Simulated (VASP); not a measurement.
# A VASP study of MnO2 (PBE + U): structure first, properties next, part 9 of 9

Wanted: the relaxed cell of MnO2 and its properties. The start is a computed cell from the Materials Project.

VASP 6.6.1, plane waves and PAW; the level of theory is named at each step.

Still holding for the runs below: The magnetic state follows from one typed start and may not be the lowest. Experiment finds antiferromagnetic order in this phase (below 92.7 K, arxiv:2401.02109), so this ferromagnetic run describes another state.

So far. Step 12 (Volume scan with PBE + U, volume scale 1.02): The pressure falls from 0.16 to -4.22 GPa, so it vanishes between these two volumes.

## (13) Volume scan with PBE + U, volume scale 1.04

Level of this step: PBE, DFT+U (Mn d 1 eV), spin-polarised from a ferromagnetic start; plane waves and PAW (Mn_pv, O) (VASP).

File INCAR:

```
SYSTEM = MnO2
PREC = Accurate
ENCUT = 520
EDIFF = 1E-06
NELM = 100
ISMEAR = 0
SIGMA = 0.05
LREAL = .FALSE.
ALGO = Normal
GGA = PE
NBANDS = 34
ISPIN = 2
MAGMOM = 2.799 2.799 0.054 0.054 0.054 0.054
LDAU = .TRUE.
LDAUTYPE = 2
LDAUL = 2 -1
LDAUU = 1 0
LDAUJ = 0 0
LDAUPRINT = 1
LASPH = .TRUE.
LMAXMIX = 4
LORBIT = 11
LWAVE = .FALSE.
LCHARG = .FALSE.
KPAR = 2
ISIF = 2
```

File POSCAR:

```
MnO2
1.0
    4.5101489228      0.0000000000      0.0000000000
    0.0000000000      4.5101489228      0.0000000000
    0.0000000000      0.0000000000      2.9335410921
Mn O
2 4
Direct
    0.5000000000      0.5000000000      0.5000000000
    0.0000000000      0.0000000000      0.0000000000
    0.8055697410      0.1944302590      0.5000000000
    0.6944302590      0.6944302590      0.0000000000
    0.1944302590      0.8055697410      0.5000000000
    0.3055697410      0.3055697410      0.0000000000
```

File KPOINTS:

```
Automatic mesh
0
Gamma
5 5 7
0 0 0
```

The projector-augmented-wave data sets are Mn_pv and O (PBE family, release 64).

Command:

```console
$ mpirun -np 2 vasp_std
```

The log of the run:

```text
[... set-up lines as in an earlier step ...]
 entering main loop
       N       E                     dE             d eps       ncg     rms          rms(c)
DAV:   1     0.626165321922E+03    0.62617E+03   -0.27920E+04  3368   0.173E+03
DAV:   2    -0.102709178036E+00   -0.62627E+03   -0.57493E+03  3584   0.505E+02
DAV:   3    -0.609751382657E+02   -0.60872E+02   -0.59394E+02  3504   0.167E+02
DAV:   4    -0.624323403450E+02   -0.14572E+01   -0.14519E+01  3458   0.256E+01
[...]
DAV:  15    -0.462226138216E+02   -0.13146E-04   -0.65918E-05  3486   0.750E-02    0.378E-02
DAV:  16    -0.462226132629E+02    0.55872E-06   -0.10610E-05  3112   0.299E-02    0.189E-02
DAV:  17    -0.462226123537E+02    0.90923E-06   -0.43794E-06  2922   0.222E-02
   1 F= -.46222612E+02 E0= -.46222514E+02  d E =-.196892E-03  mag=     6.0089
```

Wall time 50 s (2 MPI ranks of AMD EPYC 7R43, shared host); peak memory 0.4 GiB.

OUTCAR, selected parts (step 13):

```text
  Total       -2.7925767     -2.7925767     -3.4713973     -0.0000000      0.0000000      0.0000000
  in kB      -74.9793634    -74.9793634    -93.2053755     -0.0000000      0.0000000      0.0000000
  external PRESSURE =     -81.0547007 kB  Pullay stress =       0.0000000 kB

 POSITION                                       TOTAL-FORCE (eV/Angst)
 -----------------------------------------------------------------------------------
      2.25507      2.25507      1.46677         0.000000      0.000000     -0.000000
      0.00000      0.00000      0.00000         0.000000      0.000000     -0.000000
      3.63324      0.87691      1.46677         0.108656     -0.108656      0.000000
      3.13198      3.13198      0.00000        -0.108656     -0.108656      0.000000
      0.87691      3.63324      1.46677        -0.108656      0.108656     -0.000000
      1.37817      1.37817      0.00000         0.108656      0.108656     -0.000000
 -----------------------------------------------------------------------------------
    total drift:                                0.000000      0.000000      0.000000

  FREE ENERGIE OF THE ION-ELECTRON SYSTEM (eV)
  ---------------------------------------------------
  free  energy   TOTEN  =       -46.2226123537 eV

  energy  without entropy=      -46.2224154618  energy(sigma->0) =      -46.22251391

 magnetization (x)
# of ion       s       p       d       tot
------------------------------------------
    1        0.018   0.026   2.793   2.837
    2        0.018   0.026   2.793   2.837
    3       -0.000   0.038   0.000   0.038
    4       -0.000   0.038   0.000   0.038
    5       -0.000   0.038   0.000   0.038
    6       -0.000   0.038   0.000   0.038
--------------------------------------------------
tot          0.036   0.204   5.585   5.825

[... 1 part as in an earlier step ...]

[... 2 further parts left out ...]
[key lines of the parts left out:]
E-fermi :   4.2844
```

The pressure falls from -4.22 to -8.11 GPa.

The run ends at a pressure of -8.11 GPa, with forces up to 0.15 eV/Å.

## (14) Volume scan with PBE + U, volume scale 1.06

A prediction first. A parabola through the 6 pressures of evenly scaled cells so far, P = 0.10 -230.7 t +566 t² GPa with t = ln(V/V₁) and V₁ the volume at scale 1, gives -11.42 GPa at t = +0.0583.

INCAR is that of step 13.

POSCAR, as its differences from that of step 13:

```diff
@@ -2,5 +2,5 @@
 1.0
-    4.5101489228      0.0000000000      0.0000000000
-    0.0000000000      4.5101489228      0.0000000000
-    0.0000000000      0.0000000000      2.9335410921
+    4.5388767605      0.0000000000      0.0000000000
+    0.0000000000      4.5388767605      0.0000000000
+    0.0000000000      0.0000000000      2.9522265710
 Mn O
```

KPOINTS is that of step 13.

Command:

```console
$ mpirun -np 2 vasp_std
```

The log of the run:

```text
[... set-up lines as in an earlier step ...]
 entering main loop
       N       E                     dE             d eps       ncg     rms          rms(c)
DAV:   1     0.624103085976E+03    0.62410E+03   -0.27976E+04  3344   0.173E+03
DAV:   2    -0.202509371485E+01   -0.62613E+03   -0.57258E+03  3666   0.502E+02
DAV:   3    -0.612857498597E+02   -0.59261E+02   -0.58216E+02  3408   0.166E+02
DAV:   4    -0.625058068199E+02   -0.12201E+01   -0.12162E+01  3482   0.247E+01
[...]
DAV:  15    -0.461540680359E+02   -0.20836E-04   -0.84385E-05  3656   0.737E-02    0.482E-02
DAV:  16    -0.461540651515E+02    0.28844E-05   -0.19402E-05  3702   0.394E-02    0.198E-02
DAV:  17    -0.461540657340E+02   -0.58246E-06   -0.48593E-06  3116   0.181E-02
   1 F= -.46154066E+02 E0= -.46153888E+02  d E =-.354999E-03  mag=     6.0142
```

Elapsed: 47 s, on 2 MPI ranks; peak memory 0.4 GiB.

From OUTCAR (step 14):

```text
  Total       -4.0654523     -4.0654523     -5.0345454      0.0000000      0.0000000      0.0000000
  in kB     -107.0959352   -107.0959352   -132.6246892      0.0000000      0.0000000      0.0000000
  external PRESSURE =    -115.6055199 kB  Pullay stress =       0.0000000 kB

 POSITION                                       TOTAL-FORCE (eV/Angst)
 -----------------------------------------------------------------------------------
      2.26944      2.26944      1.47611         0.000000     -0.000000      0.000000
      0.00000      0.00000      0.00000         0.000000     -0.000000      0.000000
      3.65638      0.88249      1.47611         0.159227     -0.159227      0.000000
      3.15193      3.15193      0.00000        -0.159227     -0.159227     -0.000000
      0.88249      3.65638      1.47611        -0.159227      0.159227      0.000000
      1.38694      1.38694      0.00000         0.159227      0.159227      0.000000
 -----------------------------------------------------------------------------------
    total drift:                                0.000000      0.000000      0.000000

  FREE ENERGIE OF THE ION-ELECTRON SYSTEM (eV)
  ---------------------------------------------------
  free  energy   TOTEN  =       -46.1540657340 eV

  energy  without entropy=      -46.1537107346  energy(sigma->0) =      -46.15388823

 magnetization (x)
# of ion       s       p       d       tot
------------------------------------------
    1        0.018   0.026   2.815   2.859
    2        0.018   0.026   2.815   2.859
    3       -0.000   0.029   0.000   0.029
    4       -0.000   0.029   0.000   0.029
    5       -0.000   0.029   0.000   0.029
    6       -0.000   0.029   0.000   0.029
--------------------------------------------------
tot          0.037   0.167   5.630   5.834

[... 1 part as in an earlier step ...]

[... 2 further parts left out ...]
[key lines of the parts left out:]
E-fermi :   4.0510
```

The pressure falls from -8.11 to -11.56 GPa. The parabola predicted -11.42 GPa, +0.14 GPa off.

## (15) Side by side

Times are for 2 MPI ranks of AMD EPYC 7R43, shared host. The runs compared:

| no. | volume scale | energy above the lowest point (meV/atom) | pressure (GPa) | time | memory (GiB) |
| --- | --- | --- | --- | --- | --- |
| 1 | 0.94 | 29.61 | 16.57 | 38 s | 0.37 |
| 2 | 0.96 | 13.06 | 10.43 | 42 s | 0.38 |
| 3 | 0.98 | 3.43 | 4.937 | 44 s | 0.4 |
| 4 | 1 | 0 | 0.1609 | 48 s | 0.4 |
| 5 | 1.02 | 2.11 | -4.221 | 48 s | 0.4 |
| 6 | 1.04 | 9.16 | -8.105 | 50 s | 0.4 |
| 7 | 1.06 | 20.6 | -11.56 | 47 s | 0.4 |

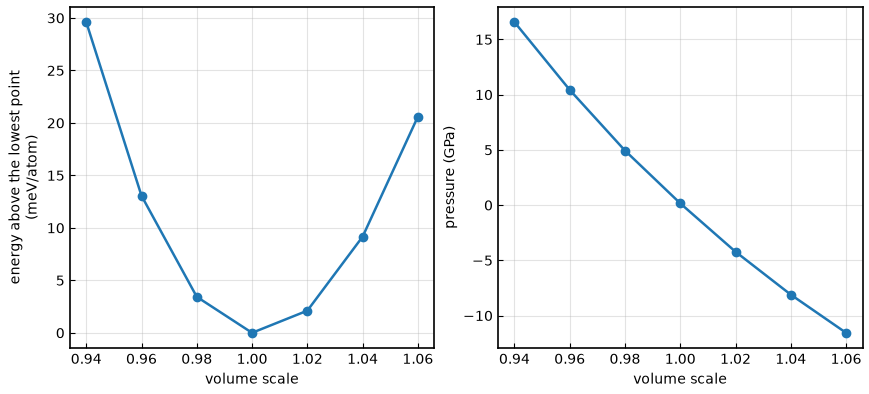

The series as plots.

## (16) Fit for PBE + U

This step: Birch-Murnaghan fit, PBE, DFT+U (Mn d 1 eV); plane waves and PAW (VASP 6.6.1).

Derived from the runs above.

This step gave:

```
pressure derivative of the bulk modulus : 4.678
r.m.s. error of the fit                 : 6.02e-6 eV/atom
minimum inside the sampled range        : yes
bulk modulus                            : 229.2 GPa
equilibrium volume of the fit           : 9.582 Å³/atom
```

The energy above the fitted minimum by volume:

| volume (Å³/atom) | energy above the fitted minimum (eV/atom) |
| --- | --- |
| 8.989 | 0.0296 |
| 9.180 | 0.0131 |
| 9.372 | 0.00345 |
| 9.563 | 2.1e-5 |
| 9.754 | 0.00213 |
| 9.945 | 0.00918 |
| 10.137 | 0.0206 |

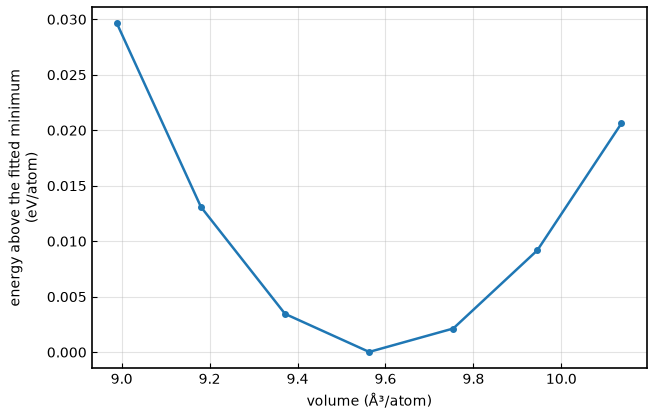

Energy above the fitted minimum against volume.

The fitted volume lies +0.20 % from the relaxed one. At a finite cutoff and mesh the minimum of the energy and the zero of the stress don't quite coincide, and the relaxation stops at a threshold. The atoms bear forces along the scan, since they were held; freeing them would lower the modulus.

## (17) Summary of results

```
relaxed volume                            : 9.563 Å³/atom
relaxed conventional cell a, b, c         : 4.452, 4.452, 2.895 Å
space group after relaxing, within 0.02 Å : P4_2/mnm (No. 136)
moment of the cell (7×7×10 mesh)          : 6.00 μB
largest site moment (7×7×10 mesh)         : 2.80 μB on Mn1
band gap                                  : none; bands overlap by 0.14 eV
DOS at the Fermi level                    : 0.0694 states/eV/cell
bulk modulus from the fit                 : 229 GPa
volume from the fit                       : 9.58 Å³/atom
```

With PBE + U, MnO2 relaxes to 9.563 Å³/atom in space group P4_2/mnm, has bands that overlap by only 0.14 eV (a semimetal, or a small gap that this level closes), keeps moments of up to 2.80 μB (7×7×10 mesh) and has a bulk modulus of 229 GPa at fixed shape and positions, an upper bound. Not obtained: band structure (TB-mBJ + U), because the run did not converge. Band structure (PBE + U), spin up: Of the bands kept, 1 crosses the Fermi level on this path. Band structure (PBE + U), spin down: The path shows a direct gap of 0.74 eV (valence top at Γ, conduction bottom at Γ). Semilocal functionals usually underestimate gaps. Only the typed magnetic starts were tried, so the magnetic ground state may differ and with it the other results. Only ferromagnetic starts were used, while the crystal orders antiferromagnetically, so what depends on the order belongs to another state. No search among competing phases was made, and a listed structure need not be the one stable at ambient conditions. All values are for a static lattice at zero temperature.

Comparison with the measured values:

| quantity | measured | PBE, DFT+U |
| --- | --- | --- |
| moment of Mn (spin part, within the PAW sphere) (μB) | 2.34 | 2.80 (+19.5 %) |

Measured values from arxiv:2401.02109 (2024).

Verdict: The moment of Mn is off by +19.5 %.

[Lines on the potential files, build, host, timing and source positions are cut from VASP's logs without a mark.]

[Logs are printed without paths, hosts, clocks, repeated set-up lines and the standing remarks that a program may print on its own settings, such as how far it seeks lower states.]

[Hosts, paths, dates, database ids (printed as entryN), source tags and the programs' standing remarks are cut or masked in the printed files.]

[A measured line is paired with the nearest computed mode of its activity, which favours agreement.]

[In band tables of VASP the shares of atoms and orbitals are scaled to a sum of 1 inside the atoms' spheres.]
